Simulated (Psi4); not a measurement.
**C2H4 (ethylene), step by step**

Wanted: a geometry optimisation (singlet C2H4, PBE/pcseg-1), then a single-point energy (doublet [C2H4]+, UPBE/pcseg-1), then a geometry optimisation (doublet [C2H4]+, UPBE/pcseg-1), then a single-point energy (singlet C2H4, PBE/pcseg-1) of C2H4. 

Program for the calculation: Psi4 1.11.

**What was measured.**

From NIST CCCBDB, for the gas: adiabatic ionisation energy 10.51 eV.

How close the calculation comes is told below.

## Step 1: The structure to begin with

C2H4 has 6 atoms, charge 0, and is taken as a singlet. As SMILES, `C=C`. Geometry: relaxed at GFN2-xTB. The run starts from this shape.

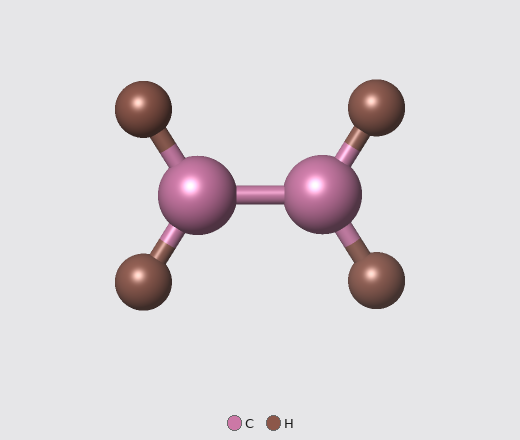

The structure, seen from a chosen angle (carbon pink, hydrogen brown).

## Step 2: A geometry optimisation at PBE/pcseg-1 (density fitting) (run 1)

c2h4.xyz reads:

```xyz
6
C2H4
C     -0.086880    -0.636790    -0.142220
C      0.086650     0.636720     0.142160
H      0.031180    -1.409010     0.600400
H     -0.356240    -0.969850    -1.131230
H     -0.029250     1.409080    -0.600620
H      0.354540     0.969850     1.131520
```

calc.py reads:

```python
import psi4

psi4.set_memory(1600000000)
psi4.set_num_threads(1)
psi4.core.set_output_file('c2h4.out', False)

with open('c2h4.xyz') as f:
    atoms = ''.join(f.readlines()[2:])
molecule = psi4.geometry('0 1\n' + atoms + 'symmetry c1')

options = {'basis': 'pcseg-1'}
psi4.set_options(options)

energy_value = psi4.optimize('pbe')
print(f'pbe energy: {energy_value:.10f} Eh')
molecule.save_xyz_file('final.xyz', False)
```

The run is started by

```bash
$ python calc.py
```

c2h4.out:

```text
[...]
  Running in c1 symmetry.
[...]
  Nuclear repulsion =   33.665849386684904
[...]
  Multiplicity = 1
[...]
  Nalpha       = 8
  Nbeta        = 8
[...]
    Number of basis functions: 48
[...]
   @DF-RKS iter   1:   -78.11737035434757   -1.73415e-01   1.56194e-02 ADIIS/DIIS
[...]
   @DF-RKS iter   6:   -78.45653596882084   -7.10543e-13   1.06576e-09 DIIS
[...]
    Orbital Energies [Eh]
    ---------------------
    Doubly Occupied:
       1A     -9.891016     2A     -9.890397     3A     -0.689206
       4A     -0.520311     5A     -0.417940     6A     -0.372803
       7A     -0.311404     8A     -0.246176
[...]
  @DF-RKS Final Energy:   -78.45653596882084
   => Energetics <=
    Nuclear Repulsion Energy =             33.0900446809017694
    One-Electron Energy =                -169.7251414627864108
    Two-Electron Energy =                  70.3198009436620879
    DFT Exchange-Correlation Energy =     -12.1412401305982858
    Empirical Dispersion Energy =           0.0000000000000000
    VV10 Nonlocal Energy =                  0.0000000000000000
    Total Energy =                        -78.4565359688208446
[...]
 Multipole Moments:
 ------------------------------------------------------------------------------------
     Multipole            Electronic (a.u.)      Nuclear  (a.u.)        Total (a.u.)
 ------------------------------------------------------------------------------------
 L = 1.  Multiply by 2.5417464519 to convert [e a0] to [Debye]
 Dipole X            :          0.0000370           -0.0000586           -0.0000217
 Dipole Y            :         -0.0000096            0.0000122            0.0000026
 Dipole Z            :         -0.0000141            0.0000199            0.0000058
 Magnitude           :                                                    0.0000226
[...]
  -Total Gradient:
     Atom            X                  Y                   Z
    ------   -----------------  -----------------  -----------------
       1        0.000019312381     0.000127265661     0.000028150015
       2       -0.000015545946    -0.000129002161    -0.000029763487
       3       -0.000001298987    -0.000027159044     0.000008314004
       4       -0.000007170016    -0.000020483499    -0.000018529086
       5       -0.000000648889     0.000028110118    -0.000007326037
       6        0.000005352973     0.000021268280     0.000019154243
[...]
    Final optimized geometry and variables:
    Molecular point group: c1
    Full point group: C1
    Geometry (in Angstrom), charge = 0, multiplicity = 1:
    C           -0.088402852106    -0.647005104623    -0.144394783243
    C            0.088408104649     0.647004010937     0.144393000735
    H            0.032381531080    -1.430527908494     0.616453917129
    H           -0.361968830334    -0.981369495968    -1.154716512470
    H           -0.032413271789     1.430537116082    -0.616439882327
    H            0.361938029910     0.981373310722     1.154723701695
[...]
```

The script printed:

```text
Some dependencies such as QCElemental have not yet finished migration to pydantic v2. If issues are encountered please downgrade pydantic or upgrade QCElemental as appropriate
	Unable to completely converge to displaced geometry.
	RMS(dx):  1.533e-06 	Max(dx):  3.215e-06 	RMS(dq):  1.784e-06
	Previous geometry is closer to target in internal coordinates, so using that one.

	Best geometry has RMS(Delta(q)) = 1.78e-06

	Unable to completely converge to displaced geometry.
	RMS(dx):  2.230e-07 	Max(dx):  4.678e-07 	RMS(dq):  2.538e-06
	Previous geometry is closer to target in internal coordinates, so using that one.

	Best geometry has RMS(Delta(q)) = 1.70e-06

	Unable to completely converge to displaced geometry.
	RMS(dx):  2.036e-06 	Max(dx):  5.527e-06 	RMS(dq):  9.112e-07
	Previous geometry is closer to target in internal coordinates, so using that one.

	Best geometry has RMS(Delta(q)) = 8.31e-07

	Unable to completely converge to displaced geometry.
	RMS(dx):  4.506e-07 	Max(dx):  1.223e-06 	RMS(dq):  4.481e-06
	Previous geometry is closer to target in internal coordinates, so using that one.

	Best geometry has RMS(Delta(q)) = 1.22e-06

Optimizer: Optimization complete!
pbe energy: -78.4565359688 Eh
```

It took 16 s on 1 thread of Intel Xeon Platinum 8375C at 2.90GHz (Ice Lake), shared host; peak memory 0.41 GiB.

Steps, from the record of the run:

```tsv
step	energy from the first frame kept (eV)	largest force (eV/Å)
0	0.0000	0.7641
1	-0.0456	0.0283
2	-0.0458	0.0235
3	-0.0458	0.0069
```

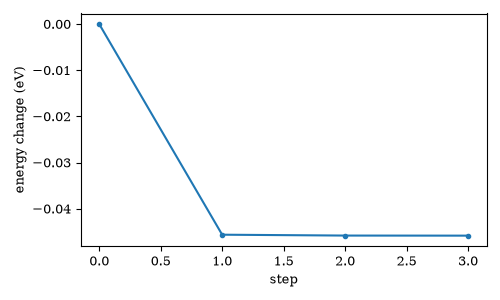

Energy along the run.

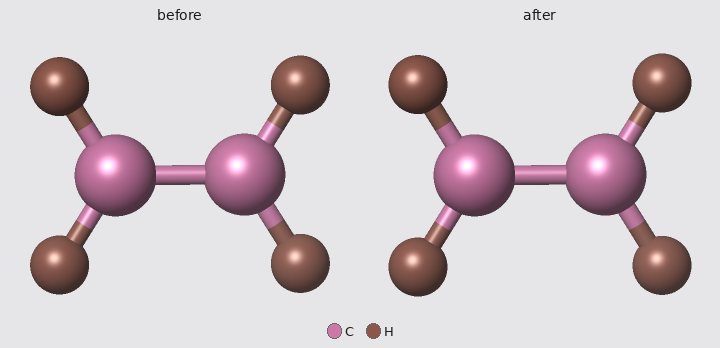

Before and after, at one scale.

After the run. Bond lengths: C1–C2 1.338 Å, C1–H3 1.099 Å, C1–H4 1.099 Å, C2–H5 1.099 Å, C2–H6 1.099 Å. Angles: C1–C2–H5 121.7°, C1–C2–H6 121.7°, C2–C1–H3 121.7°, C2–C1–H4 121.7°, H5–C2–H6 116.6°, H3–C1–H4 116.6°.

## Step 3: The doublet cation: a single-point energy at UPBE/pcseg-1 (density fitting) (run 2)

job.dat reads:

```
memory 1600 mb

molecule {
  1 2
  C     -0.088493    -0.647033    -0.144418
  C      0.088318     0.646977     0.144370
  H      0.032291    -1.430555     0.616431
  H     -0.362059    -0.981397    -1.154740
  H     -0.032503     1.430510    -0.616463
  H      0.361848     0.981346     1.154701
  units angstrom
  symmetry c1
}

set {
  reference uks
}

e_tot, wfn = energy('pbe/pcseg-1', return_wfn=True)
```

The run is started by

```bash
$ psi4 -i job.dat -o job.out -n 1
```

job.out:

```text
[...]
  Running in c1 symmetry.
[...]
  Nuclear repulsion =   33.090033471871010
[...]
  Multiplicity = 2
[...]
  Nalpha       = 8
  Nbeta        = 7
[...]
    Number of basis functions: 48
[...]
   @DF-UKS iter   1:   -77.95961906796634   -4.52484e-02   8.77790e-03 ADIIS/DIIS
[...]
   @DF-UKS iter   7:   -78.06500843372790   -8.35563e-09   2.52510e-07 DIIS
[...]
   @S^2 Observed:                7.519157108E-01
[...]
    Orbital Energies [Eh]
    ---------------------
    Alpha Occupied:
       1A    -10.243768     2A    -10.243163     3A     -1.042231
       4A     -0.829318     5A     -0.727893     6A     -0.693368
       7A     -0.607249     8A     -0.603922
    Alpha Virtual:
       9A     -0.370991    10A     -0.183354    11A     -0.168615
      12A     -0.150791    13A     -0.066516    14A     -0.002594
      15A      0.058578    16A      0.098074    17A      0.102287
      18A      0.174099    19A      0.184196    20A      0.205538
      21A      0.310689    22A      0.321300    23A      0.379231
      24A      0.436948    25A      0.634405    26A      0.705307
[...]
  @DF-UKS Final Energy:   -78.06500843372790
   => Energetics <=
    Nuclear Repulsion Energy =             33.0900334718710099
    One-Electron Energy =                -164.5174140455507086
    Two-Electron Energy =                  65.2312349805895337
    DFT Exchange-Correlation Energy =     -11.8688628406377283
    Empirical Dispersion Energy =           0.0000000000000000
    VV10 Nonlocal Energy =                  0.0000000000000000
    Total Energy =                        -78.0650084337278969
[...]
 Multipole Moments:
 ------------------------------------------------------------------------------------
     Multipole            Electronic (a.u.)      Nuclear  (a.u.)        Total (a.u.)
 ------------------------------------------------------------------------------------
 L = 1.  Multiply by 2.5417464519 to convert [e a0] to [Debye]
 Dipole X            :          0.0000465           -0.0000586           -0.0000121
 Dipole Y            :         -0.0000101            0.0000128            0.0000027
 Dipole Z            :         -0.0000161            0.0000201            0.0000040
 Magnitude           :                                                    0.0000130
[...]
```

Run time: 7.2 s. Hardware: 1 thread of Intel Xeon Platinum 8375C at 2.90GHz (Ice Lake), shared host; peak memory 0.37 GiB.

## Step 4: The doublet cation: a structure relaxation at UPBE/pcseg-1 (density fitting) (run 3)

job.dat reads:

```
memory 1600 MB

molecule {
  1 2
  C     -0.16722753    -1.22271516    -0.27291047
  C      0.16689683     1.22260934     0.27281976
  H      0.06102115    -2.70335716     1.16488576
  H     -0.68419235    -1.85457155    -2.18214235
  H     -0.06142177     2.70327212    -1.16494624
  H      0.68379362     1.85447517     2.18206865
  units au
  symmetry c1
}

set {
  reference uks
}

opt('pbe/pcseg-1')
```

The run is started by

```bash
$ psi4 -n 1 job.dat job.out
```

job.out:

```text
[...]
  Running in c1 symmetry.
[...]
  Nuclear repulsion =   33.090033479933268
[...]
  Multiplicity = 2
[...]
  Nalpha       = 8
  Nbeta        = 7
[...]
    Number of basis functions: 48
[...]
   @DF-UKS iter   1:   -77.95961906713553   -4.52484e-02   8.77790e-03 ADIIS/DIIS
[...]
   @DF-UKS iter   6:   -78.07197799198110   -3.26850e-13   1.64636e-09 DIIS
[...]
   @S^2 Observed:                7.519774301E-01
[...]
    Orbital Energies [Eh]
    ---------------------
    Alpha Occupied:
       1A    -10.249451     2A    -10.249204     3A     -1.015924
       4A     -0.831638     5A     -0.716649     6A     -0.679344
       7A     -0.615753     8A     -0.584555
    Alpha Virtual:
       9A     -0.386125    10A     -0.184482    11A     -0.161046
      12A     -0.158309    13A     -0.072067    14A     -0.039257
      15A      0.078107    16A      0.097183    17A      0.108985
      18A      0.170339    19A      0.175255    20A      0.180443
      21A      0.313947    22A      0.320569    23A      0.351540
      24A      0.438875    25A      0.609867    26A      0.686711
[...]
  @DF-UKS Final Energy:   -78.07197799198110
   => Energetics <=
    Nuclear Repulsion Energy =             31.9532534361442799
    One-Electron Energy =                -162.3706510262238680
    Two-Electron Energy =                  64.1593019437638930
    DFT Exchange-Correlation Energy =     -11.8138823456654034
    Empirical Dispersion Energy =           0.0000000000000000
    VV10 Nonlocal Energy =                  0.0000000000000000
    Total Energy =                        -78.0719779919811003
[...]
 Multipole Moments:
 ------------------------------------------------------------------------------------
     Multipole            Electronic (a.u.)      Nuclear  (a.u.)        Total (a.u.)
 ------------------------------------------------------------------------------------
 L = 1.  Multiply by 2.5417464519 to convert [e a0] to [Debye]
 Dipole X            :          0.0000198           -0.0000257           -0.0000058
 Dipole Y            :         -0.0000017            0.0000022            0.0000005
 Dipole Z            :         -0.0000048            0.0000063            0.0000014
 Magnitude           :                                                    0.0000060
[...]
  -Total Gradient:
     Atom            X                  Y                   Z
    ------   -----------------  -----------------  -----------------
       1        0.000009805073     0.000077999476     0.000017597278
       2       -0.000008095745    -0.000078195146    -0.000018026703
       3        0.000000116402    -0.000000070609    -0.000001365280
       4       -0.000000116539    -0.000000609263     0.000001192668
       5       -0.000000218109     0.000000114928     0.000001356815
       6       -0.000001490731     0.000000760586    -0.000000754864
[...]
    Final optimized geometry and variables:
    Molecular point group: c1
    Full point group: C1
    Geometry (in Bohr), charge = 1, multiplicity = 2:
    C           -0.178036667779    -1.302940998137    -0.290780707060
    C            0.178041017157     1.302940621133     0.290779644850
    H            0.058634803802    -2.764495599625     1.175118928434
    H           -0.696583828373    -1.904260175798    -2.217057184915
    H           -0.058707672006     2.764501710635    -1.175101259170
    H            0.696604909279     1.904258553710     2.217052163209
    Psi4 run time: 0:00:26.12
[...]
```

The script printed:

```text
Optimizer: Optimization complete!
```

It took 28 s on 1 thread of Intel Xeon Platinum 8375C at 2.90GHz (Ice Lake), shared host; peak memory 0.41 GiB.

The path in brief:

```tsv
step	energy from the first frame kept (eV)	largest force (eV/Å)
0	0.0000	4.4827
1	-0.1845	0.4192
2	-0.1890	0.1386
3	-0.1896	0.0199
4	-0.1897	0.0041
```

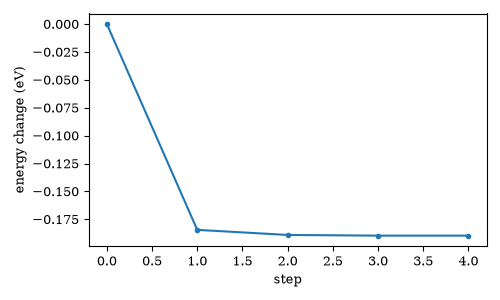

Energy along the run.

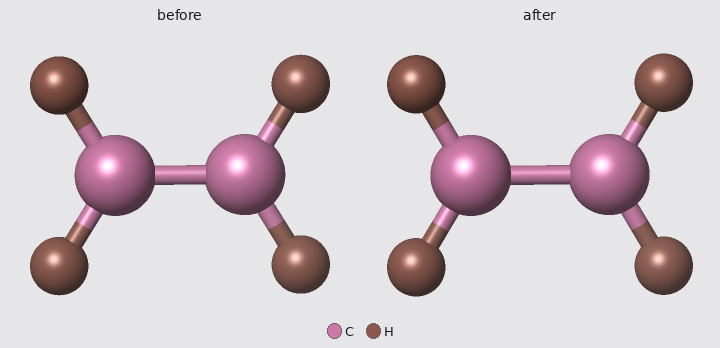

Before and after, at one scale.

After the run. Bond lengths: C1–C2 1.425 Å, C1–H3 1.103 Å, C1–H4 1.103 Å, C2–H5 1.103 Å, C2–H6 1.103 Å. Angles: C1–C2–H5 120.8°, C1–C2–H6 120.8°, C2–C1–H3 120.8°, C2–C1–H4 120.8°, H5–C2–H6 118.4°, H3–C1–H4 118.4°.

## Step 5: A single-point energy at PBE/pcseg-1 (density fitting) (run 4)

job.dat reads:

```
memory 1.6 GB

molecule {
  0 1
  C     -0.094303    -0.689514    -0.153898
  C      0.094125     0.689459     0.153851
  H      0.030938    -1.462935     0.621823
  H     -0.368706    -1.007719    -1.173239
  H     -0.031157     1.462884    -0.621860
  H      0.368537     1.007663     1.173190
  symmetry c1
}

set reference rks

result, w = energy("pbe/pcseg-1", return_wfn=True)
print_variables()
```

The run is started by

```bash
$ psi4 -i job.dat -o job.out -n 1
```

job.out:

```text
[...]
  Running in c1 symmetry.
[...]
  Nuclear repulsion =   31.953256489446375
[...]
  Multiplicity = 1
[...]
  Nalpha       = 8
  Nbeta        = 8
[...]
    Number of basis functions: 48
[...]
   @DF-RKS iter   1:   -78.16752326501123   -3.29410e-01   1.41165e-02 ADIIS/DIIS
[...]
   @DF-RKS iter   6:   -78.44944783611065   -3.85423e-07   2.96511e-07 DIIS
[...]
    Orbital Energies [Eh]
    ---------------------
    Doubly Occupied:
       1A     -9.903498     2A     -9.903236     3A     -0.672526
       4A     -0.525638     5A     -0.412506     6A     -0.362074
       7A     -0.322633     8A     -0.235072
[...]
  @DF-RKS Final Energy:   -78.44944783611065
   => Energetics <=
    Nuclear Repulsion Energy =             31.9532564894463746
    One-Electron Energy =                -167.4810452185783731
    Two-Electron Energy =                  69.1614097256283742
    DFT Exchange-Correlation Energy =     -12.0830688326070259
    Empirical Dispersion Energy =           0.0000000000000000
    VV10 Nonlocal Energy =                  0.0000000000000000
    Total Energy =                        -78.4494478361106502
[...]
 Multipole Moments:
 ------------------------------------------------------------------------------------
     Multipole            Electronic (a.u.)      Nuclear  (a.u.)        Total (a.u.)
 ------------------------------------------------------------------------------------
 L = 1.  Multiply by 2.5417464519 to convert [e a0] to [Debye]
 Dipole X            :          0.0000237           -0.0000257           -0.0000019
 Dipole Y            :          0.0000535            0.0000024            0.0000559
 Dipole Z            :          0.0000082            0.0000064            0.0000147
 Magnitude           :                                                    0.0000578
[...]
```

It took 6 s on 1 thread of Intel Xeon Platinum 8375C at 2.90GHz (Ice Lake), shared host; peak memory 0.37 GiB.

## Step 6: Results

```
                                                               quantity         value
                            run 1, PBE/pcseg-1: total energy at the end  -78.45654 Eh
                                      run 1, PBE/pcseg-1: dipole moment        0.00 D
                                        run 1, PBE/pcseg-1: HOMO energy      -6.70 eV
                                        run 1, PBE/pcseg-1: LUMO energy      -0.92 eV
                                      run 1, PBE/pcseg-1: HOMO–LUMO gap       5.78 eV
                                    doublet cation, run 2: total energy  -78.06501 Eh
              doublet cation, run 2: HOMO energy (highest over α and β)     -16.41 eV
               doublet cation, run 2: LUMO energy (lowest over α and β)     -14.54 eV
                                            doublet cation, run 2: ⟨S²⟩         0.752
                         doublet cation, run 3: total energy at the end  -78.07198 Eh
              doublet cation, run 3: HOMO energy (highest over α and β)     -15.91 eV
               doublet cation, run 3: LUMO energy (lowest over α and β)     -14.08 eV
                                            doublet cation, run 3: ⟨S²⟩         0.752
                                       run 4, PBE/pcseg-1: total energy  -78.44945 Eh
                                        run 4, PBE/pcseg-1: HOMO energy      -6.40 eV
                                        run 4, PBE/pcseg-1: LUMO energy      -1.39 eV
                                      run 4, PBE/pcseg-1: HOMO–LUMO gap       5.01 eV
adiabatic ionisation energy (to the doublet cation, no zero-point term)     10.464 eV
```

The adiabatic ionisation energy (to the doublet cation, no zero-point term) is 10.46 eV (1010 kJ/mol). The measured adiabatic value is 10.51 eV (NIST CCCBDB), which includes the change in zero-point energy. The optimisation (run 1, PBE/pcseg-1) took 4 steps and changed the energy by -0.046 eV. The optimisation (doublet cation, run 3) took 5 steps and changed the energy by -0.190 eV.
